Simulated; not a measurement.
## MnO2 (Pyrolusite): which magnetic order is lowest

A self-consistent run ends on one state, which hangs on the start. Several orders of MnO2 (Pyrolusite) are therefore started and their energies compared.

Main program and level: unnamed code; LDA; plane-wave spin-polarised DFT, collinear, default PAW files, self-consistent single point.

**What experiment says.**

For MnO2, rutile (bulk crystal), “Local electronic structure of dilute hydrogen in beta-MnO2” (2024, arxiv:2401.02109) quotes earlier work: moment (ordered Mn moment in helical phase) 2.34 μB [Earlier experimental value quoted in discussion; measurement temperature and sample not …].

## Step 1: Starting point

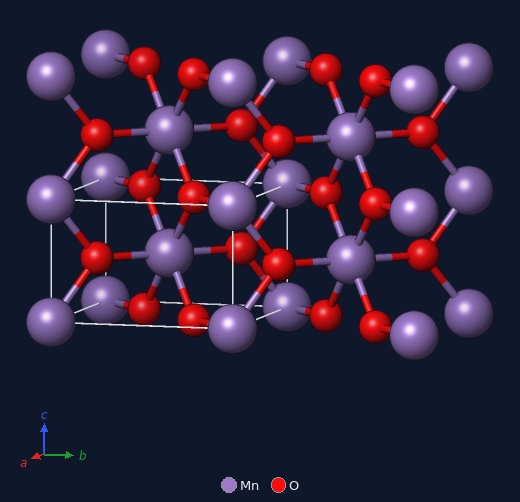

The starting structure, seen slightly off an axis (manganese light purple, oxygen red). 1×2×2 cells are drawn. Some periodic images of atoms are drawn too.

## Step 2: Order 1, typed as ferro ++

The density is converged from the given moments; the state reached depends on that start.

All moments start parallel, the simplest order.

input.yaml reads:

```yaml
crystal:
  lattice:
    - [4.3983, 0.0, 0.0]
    - [0.0, 4.3983, 0.0]
    - [0.0, 0.0, 2.873]
  atoms:
    - { symbol: Mn, position: [0.0, 0.0, 0.0], spin: 4.5 }
    - { symbol: Mn, position: [0.5, 0.5, 0.5], spin: 4.5 }
    - { symbol: O, position: [0.30515, 0.30515, 0.0] }
    - { symbol: O, position: [0.19485, 0.80515, 0.5] }
    - { symbol: O, position: [0.69485, 0.69485, 0.0] }
    - { symbol: O, position: [0.80515, 0.19485, 0.5] }
magnetization:
  spin_polarized: true
kpoints:
  mp_grid: { grid: [6, 6, 10] }
hamiltonian:
  xc: lda
scf:
  occupations: { method: fermi_dirac, width: 0.02 }
  lower_state_search: "off"
checkpoint:
  write: ground.run
  compress: false
  write_wavefunctions: false
  write_every: 100000
```

The run is started by

```console
$ dft run input.yaml --threads 4 --pin off --max-ram 8192MiB --backend cpu --events-out ev --progress --plain --runs-dir out
```

Numbers of over 12 decimals in the logs are rounded to 6 here.

Log:

```text
Engine: dft, x86_64-unknown-linux-gnu
Pseudopotentials: kind: paw
Pseudopotential: Mn, paw, valence charge 15, recommended cutoff 420 eV (normal), Mn.paw
Pseudopotential: O, paw, valence charge 6, recommended cutoff 420 eV (normal), O.paw
Functional definition: SPW92
  exchange = slater_x
  correlation = pw_c
Crystal: 6 atoms, lattice volume = 55.578 Å³
Basis set: ecut = 420 eV, 1073 PW (Γ)
Bands: 38, of which v1, the nominal top of the filled ones, is band 27 counted from 1 (26 counted from 0)
Symmetry: 16 space group operations
Space group: P42/mnm (ITA 136), of the structure as read, at distance tolerance 3.8e-5 Å
Magnetic group: BNS 136.495 (UNI 1155), of the structure as read, at distance tolerance 3.8e-5 Å
k-points: 60 of 360
Non-local potential: Mn, projectors of the file, l = 0: 3, l = 1: 2, l = 2: 3, l = 3: 1
Non-local potential: O, projectors of the file, l = 0: 2, l = 1: 2, l = 2: 1
PAW form: soft (Blöchl's): semilocal exchange-correlation on the pseudo side does not see the compensation charge
PAW frozen core: Mn, regenerated for the run's functional, and the local potential with it (the file was generated under x = pbe(κ = 0.804, μ = 0.219515), c = pbe(β = 0.066725))
PAW frozen core: O, regenerated for the run's functional, and the local potential with it (the file was generated under x = pbe(κ = 0.804, μ = 0.219515), c = pbe(β = 0.066725))
PAW one-centre angular grid: Mn, 590 points (default); XC on 64 Gauss nodes
PAW one-centre angular grid: O, 110 points (default); XC on 64 Gauss nodes
Initial density: superposition of atomic densities (chi_scale 0.1, normalization cell, long waves kept (reshape's long-wave potential 0.00 eV rms))
Starting moments: Σ|m| = 9 μB on 2 of 6 sites
Initial wavefunctions: pseudopotential atomic-orbital guess
Functional: x = slater, c = lda
SCF iter   1: F=—  HF=-9905.449878 eV  |F-HF|=—  |Δ(HF+E_count)|=         —  Δρ=2.31e-1 (↑7.56e-2 ↓2.31e-1)  dr2=4.13e1  dr2_m=5.45e0  M=5.101 μB ∫|m|=5.423 μB  β_m=0.30  ethr=3.10e-3  ⟨swp⟩=5.6  Hψ=16106  notcnv=0
preconditioner: auto → Kerker (q_TF=auto, 2.715 Å⁻¹)  [metal: Δε(μ)=0.005 eV  Ē_g=12.422 eV  σ=0.020 eV  W_gap=0.06  n_scr=18 (ndim 8)  ℏωp=30.7 eV  f_vac=0.000  D(μ)=7.18/eV (n_scr^D=112)]
spin=Collinear: Kerker preconditioning applied to the charge; magnetization (m = ρ↑ − ρ↓) channel mixes plain (no charge-response kernel on spin).
SCF iter   2: F=—  HF=-9903.467117 eV  |F-HF|=—  |Δ(HF+E_count)|=    1.98e0  Δρ=1.40e-1 (↑1.40e-1 ↓5.91e-2)  dr2=7.60e0  dr2_m=3.34e0  M=6.000 μB ∫|m|=6.470 μB  β_m=0.30  ethr=3.10e-3  ⟨swp⟩=3.2  Hψ=10530  notcnv=0  defer=409
Mixer restart at iter 2: flushing history
spin-set hold released at iteration 2 (the charge has settled, or the pull on large starting moments outlasts its swing): the magnetisation degrees of freedom join the quasi-Newton model from the next iteration; the mixer history was flushed
SCF iter   3: F=—  HF=-9902.867335 eV  |F-HF|=—  |Δ(HF+E_count)|=   6.00e-1  Δρ=5.58e-2 (↑5.56e-2 ↓5.58e-2)  dr2=4.47e-1  dr2_m=1.42e0  M=6.000 μB ∫|m|=6.419 μB  β_m=0.38  ethr=3.10e-3  ⟨swp⟩=3.1  Hψ=9312  notcnv=0  defer=439
SCF iter   4: F=—  HF=-9903.156963 eV  |F-HF|=—  |Δ(HF+E_count)|=   2.90e-1  Δρ=4.80e-2 (↑4.80e-2 ↓3.01e-2)  dr2=3.15e-1  dr2_m=6.84e-1  M=6.000 μB ∫|m|=6.327 μB  β_m=0.69  ethr=8.27e-4  ⟨swp⟩=2.0  Hψ=6142  notcnv=0  defer=433
SCF iter   5: F=—  HF=-9903.385959 eV  |F-HF|=—  |Δ(HF+E_count)|=   2.29e-1  Δρ=1.05e-2 (↑4.88e-3 ↓1.05e-2)  dr2=4.27e-2  dr2_m=2.46e-2  M=5.901 μB ∫|m|=6.043 μB  β_m=0.84  ethr=5.83e-4  ⟨swp⟩=2.7  Hψ=7935  notcnv=0  defer=433
SCF iter   6: F=—  HF=-9903.386323 eV  |F-HF|=—  |Δ(HF+E_count)|=   3.64e-4  Δρ=2.42e-3 (↑2.42e-3 ↓1.63e-3)  dr2=4.51e-3  dr2_m=1.11e-3  M=5.882 μB ∫|m|=5.977 μB  β_m=0.92  ethr=7.91e-5  ⟨swp⟩=2.3  Hψ=6708  notcnv=0  defer=434
SCF iter   7: F=—  HF=-9903.386766 eV  |F-HF|=—  |Δ(HF+E_count)|=   4.43e-4  Δρ=1.13e-3 (↑1.13e-3 ↓6.08e-4)  dr2=1.71e-3  dr2_m=7.52e-5  M=5.895 μB ∫|m|=5.990 μB  β_m=0.92  ethr=8.36e-6  ⟨swp⟩=3.0  Hψ=8017  notcnv=0  defer=434
SCF iter   8: F=—  HF=-9903.386516 eV  |F-HF|=—  |Δ(HF+E_count)|=   2.51e-4  Δρ=6.04e-4 (↑2.38e-4 ↓6.04e-4)  dr2=2.22e-4  dr2_m=4.19e-5  M=5.900 μB ∫|m|=5.994 μB  β_m=0.96  ethr=3.17e-6  ⟨swp⟩=2.7  Hψ=7572  notcnv=0  defer=434
SCF iter   9: F=—  HF=-9903.386507 eV  |F-HF|=—  |Δ(HF+E_count)|=   8.46e-6  Δρ=3.38e-4 (↑1.49e-4 ↓3.38e-4)  dr2=9.66e-5  dr2_m=8.13e-6  M=5.903 μB ∫|m|=5.997 μB  β_m=0.98  ethr=4.12e-7  ⟨swp⟩=1.8  Hψ=5688  notcnv=0  defer=434
SCF iter  10: F=—  HF=-9903.386500 eV  |F-HF|=—  |Δ(HF+E_count)|=   7.50e-6  Δρ=9.07e-5 (↑4.24e-5 ↓9.07e-5)  dr2=3.29e-6  dr2_m=1.62e-6  M=5.902 μB ∫|m|=5.998 μB  β_m=0.99  ethr=1.79e-7  ⟨swp⟩=1.9  Hψ=5500  notcnv=0  defer=434
SCF iter  11: F=—  HF=-9903.386500 eV  |F-HF|=—  |Δ(HF+E_count)|=   1.70e-7  Δρ=2.45e-5 (↑1.20e-5 ↓2.45e-5)  dr2=5.01e-7  dr2_m=5.66e-8  M=5.902 μB ∫|m|=5.997 μB  β_m=0.99  ethr=6.09e-9  ⟨swp⟩=1.1  Hψ=4171  notcnv=0  defer=434
SCF iter  12: F=-9903.386500 eV  HF=-9903.386500 eV  |F-HF|=1.40e-8  |Δ(HF+E_count)|=   5.06e-8  Δρ=5.90e-6 (↑4.30e-6 ↓5.90e-6)  dr2=2.58e-8  dr2_m=6.78e-9  M=5.902 μB ∫|m|=5.997 μB  ethr=1.85e-10  ⟨swp⟩=2.5  Hψ=8893  notcnv=0
SCF 1 converged in 12 iterations: F = -9903.386500 eV  dr2 = 2.58e-8
  greatest PAW one-centre occupation: 1.000 electrons in one spin orbital (limit 2), on the Mn atom at site 1 (counted from 0), in its partial waves of l = 1
SCF converged after 12 iterations
Magnetization: 5.9023 μB (29.9511 up, 24.0489 down)
Absolute magnetization: 6.0117 μB (∫|ρ↑−ρ↓|, with the PAW one-centre terms)
Spin contamination: 0.0563 ħ² per cell (⟨S²⟩ above its minimum at these occupations)
Per-site moments (μB) at R_I (Å): [(2.312114, 0.775287), (2.312114, 0.775287), (0.111654, 0.775287), (0.111654, 0.775287), (0.111654, 0.775287), (0.111654, 0.775287)]
Free energy (F): -9903.386500 eV
Harris-Foulkes:  -9903.386500 eV  (|F-HF|=1.40e-8)
Internal energy: -9903.384350 eV  (E = F + TS)
E sigma→0 (E₀):  -9903.385425 eV
Entropy (-TS):   -0.002149 eV (-0.358 meV/atom)
Fermi energy:    10.660410 eV
--- Per-component energies (eV) ---
  E_band       = -593.014983
  E_kinetic    = 1294.845178
  E_local      = -5469.031067  (includes V_loc(G=0)·N_el)
  E_nonlocal   = 681.026845
  E_hartree    = 2141.672179
  E_xc         = -513.998864
  E_vxc        = -661.167099  (∫ρ·V_xc dr)
  E_paw        = -3061.107999  (= ΣΔE_a)
  E_vpaw       = -722.036095  (= ΣTr[D̂ρ^β])
  E_aug_tail   = 0.009987  (compensation charges beyond the density's cutoff)
  E_ewald      = -4977.956202
  E_core_change = 1.155592  (= ΣΔE_core)
  E_smearing   = -0.002149  (= −TS)
  E_closure    = 0.000000  (closes the sum)
  Σ components = -9903.386500   (vs F -9903.386500, Δ=0.00e0)
```

The job ended after 4.6 s (4 threads of AMD EPYC 7B13 (Zen 3), shared host; peak memory 0.5 GiB).

Site moment by atom:

```csv
atom,site moment (μB)
Mn1,2.31
Mn2,2.31
O3,0.11
O4,0.11
O5,0.11
O6,0.11
```

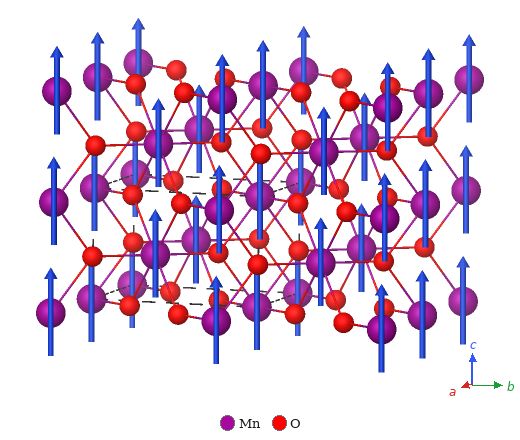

Site moment as arrows, the longest 2.31 μB. Up and down stand for the sign. Arrows give size and sign along the axis of quantisation, drawn up and down the page. 2×2×2 cells are drawn. Some periodic images of atoms are drawn too.

The run ends ferromagnetic, with moments up to 2.31 μB.

## Step 3: Order 2, typed as antiferro q=(0,0,1/2) +−+−

Wavevectors q are in fractions of the reciprocal vectors of the first cell as typed.

Now an order with opposed moments, at the same cutoff and smearing.

The cell is doubled to 12 atoms to hold this order.

input.yaml, the sections that differ from step 2:

```yaml
crystal:
  lattice:
    - [4.3983, 0.0, 0.0]
    - [0.0, 4.3983, 0.0]
    - [0.0, 0.0, 5.746]
  atoms:
    - { symbol: Mn, position: [0.0, 0.0, 0.0], spin: 4.5 }
    - { symbol: Mn, position: [0.0, 0.0, 0.5], spin: -4.5 }
    - { symbol: Mn, position: [0.5, 0.5, 0.25], spin: 4.5 }
    - { symbol: Mn, position: [0.5, 0.5, 0.75], spin: -4.5 }
    - { symbol: O, position: [0.30515, 0.30515, 0.0] }
    - { symbol: O, position: [0.30515, 0.30515, 0.5] }
    - { symbol: O, position: [0.19485, 0.80515, 0.25] }
    - { symbol: O, position: [0.19485, 0.80515, 0.75] }
    - { symbol: O, position: [0.69485, 0.69485, 0.0] }
    - { symbol: O, position: [0.69485, 0.69485, 0.5] }
    - { symbol: O, position: [0.80515, 0.19485, 0.25] }
    - { symbol: O, position: [0.80515, 0.19485, 0.75] }
kpoints:
  mp_grid: { grid: [6, 6, 5] }
# magnetization, hamiltonian, scf, checkpoint: as in step 2
```

Log:

```text
[...]
Crystal: 12 atoms, lattice volume = 111.157 Å³
Basis set: ecut = 420 eV, 2163 PW (Γ)
Bands: 76, of which v1, the nominal top of the filled ones, is band 54 counted from 1 (53 counted from 0)
Symmetry: 8 space group operations
[...]
k-points: 30 of 180 (time reversal used)
[...]
Starting moments: Σ|m| = 18 μB on 4 of 12 sites
Starting magnetic order: antiferromagnet; a translation exchanges its spin sublattices: spin-degenerate at every k-point
[...]
SCF iter   1: F=—  HF=-19811.414485 eV  |F-HF|=—  |Δ(HF+E_count)|=         —  Δρ=1.82e-1 (↑1.82e-1 ↓1.82e-1)  dr2=8.98e1  dr2_m=1.30e1  M=0.000 μB ∫|m|=10.206 μB  β_m=0.30  ethr=3.10e-3  ⟨swp⟩=5.0  Hψ=7233  notcnv=0  defer=204
[...]
SCF iter   2: F=—  HF=-19807.403982 eV  |F-HF|=—  |Δ(HF+E_count)|=    4.01e0  Δρ=1.14e-1 (↑1.14e-1 ↓1.14e-1)  dr2=1.66e1  dr2_m=7.70e0  M=0.000 μB ∫|m|=12.373 μB  β_m=0.30  ethr=3.10e-3  ⟨swp⟩=3.0  Hψ=4826  notcnv=0  defer=359
[...]
spin=Collinear: Resta preconditioning applied to the charge; magnetization (m = ρ↑ − ρ↓) channel mixes plain (no charge-response kernel on spin).
[...]
SCF iter   3: F=—  HF=-19806.081478 eV  |F-HF|=—  |Δ(HF+E_count)|=    1.32e0  Δρ=6.71e-2 (↑6.71e-2 ↓6.71e-2)  dr2=1.41e0  dr2_m=4.17e0  M=0.000 μB ∫|m|=11.830 μB  β_m=0.37  ethr=3.10e-3  ⟨swp⟩=3.4  Hψ=4425  notcnv=0  defer=413
[...]
SCF iter  12: F=-19807.364717 eV  HF=-19807.364717 eV  |F-HF|=1.48e-9  |Δ(HF+E_count)|=   1.71e-8  Δρ=8.38e-7 (↑8.38e-7 ↓8.38e-7)  dr2=2.64e-9  dr2_m=1.74e-10  M=0.000 μB ∫|m|=10.424 μB  ethr=9.26e-11  ⟨swp⟩=2.0  Hψ=4020  notcnv=0
SCF 1 converged in 12 iterations: F = -19807.364717 eV  dr2 = 2.64e-9
[...]
SCF converged after 12 iterations
Magnetization: 0.0000 μB (54.0000 up, 54.0000 down)
Absolute magnetization: 10.4550 μB (∫|ρ↑−ρ↓|, with the PAW one-centre terms)
[...]
Per-site moments (μB) at R_I (Å): [(2.123975, 0.775287), (-2.123975, 0.775287), (2.123975, 0.775287), (-2.123975, 0.775287), (-0.00648534, 0.775287), (0.00648534, 0.775287), (-0.00648534, 0.775287), (0.00648534, 0.775287), (-0.00648534, 0.775287), (0.00648534, 0.775287), (-0.00648534, 0.775287), (0.00648534, 0.775287)]
Free energy (F): -19807.364717 eV
[...]
Internal energy: -19807.364699 eV  (E = F + TS)
E sigma→0 (E₀):  -19807.364708 eV
Entropy (-TS):   -0.000017 eV (-0.001 meV/atom)
Fermi energy:    10.538645 eV
[...]
```

Elapsed: 6.8 s, on 4 threads; peak memory 0.67 GiB.

Site moment by atom:

```csv
atom,site moment (μB)
Mn1,2.12
Mn2,-2.12
Mn3,2.12
Mn4,-2.12
O5,-0.01
O6,0.01
O7,-0.01
O8,0.01
O9,-0.01
O10,0.01
O11,-0.01
O12,0.01
```

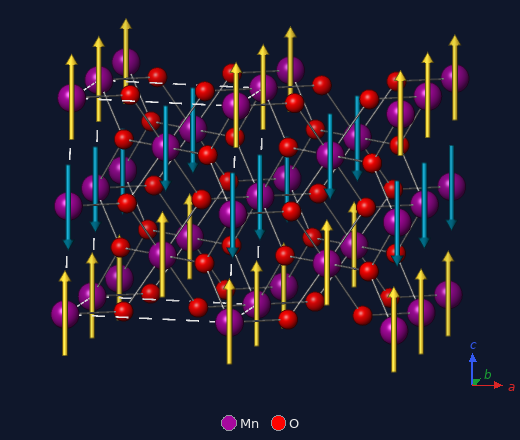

Site moment as arrows, the longest 2.12 μB. Up and down stand for the sign. Arrows give size and sign along the axis of quantisation, drawn up and down the page. The two directions have two colours. 2×2×1 cells are drawn. Some periodic images of atoms are drawn too.

The run ends antiferromagnetic, with moments up to 2.12 μB, 49.3 meV an atom below the first run in free energy.

(Part 1 of 2 ends here.)

[Logs and program files are shortened in this print: banners, set-up blocks, solver, clock and traceback lines can be left out without a mark of their own.]

[Logs are printed without paths, hosts, clocks, repeated set-up lines and the standing remarks that a program may print on its own settings, such as how far it seeks lower states.]

[Hosts, paths, dates, database ids (printed as entryN), source tags and the programs' standing remarks are cut or masked in the printed files.]

[Where a cell is said to come from a database of computed structures, the database is the Materials Project.]
